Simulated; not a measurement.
# AlN: vibrational heat capacity

AlN in the hexagonal space group P6₃mc, a = 3.089 Å and c = 4.943 Å. The phonons behind the curve were computed with LDA by density-functional perturbation theory on 4 × 4 × 2 wavevectors (a plane-wave cutoff of 420 eV and 12 × 12 × 6 k-points), at the computed lattice constants.

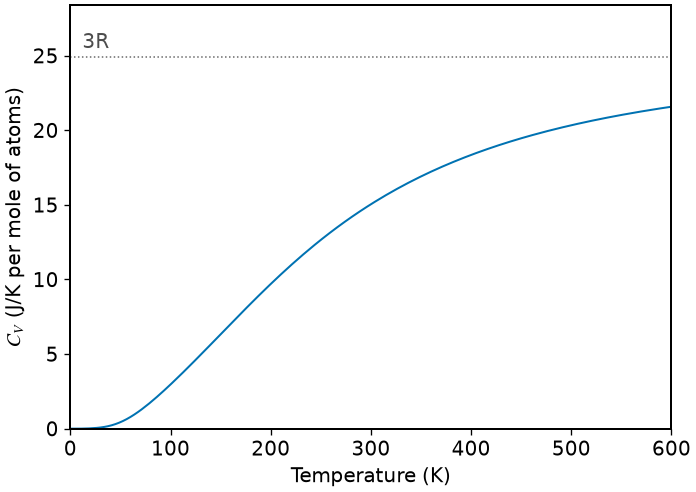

At 300 K the heat capacity is 15.0 J/K per mole of atoms, 60 % of the classical 3R = 24.9. It passes half of the classical value at 247 K. The highest phonon frequency is 916 cm⁻¹, which corresponds to 1318 K: far below that temperature the stiffest modes are hardly excited. All of this is harmonic, at constant volume.

Run time: 5.6 s on 1 × NVIDIA GB200 with 16 threads of Arm Neoverse V2, shared host (DFPT phonons, LDA, AlN, 4 atoms, k-mesh 12×12×6, cutoff 420 eV, q-mesh 4×4×2).
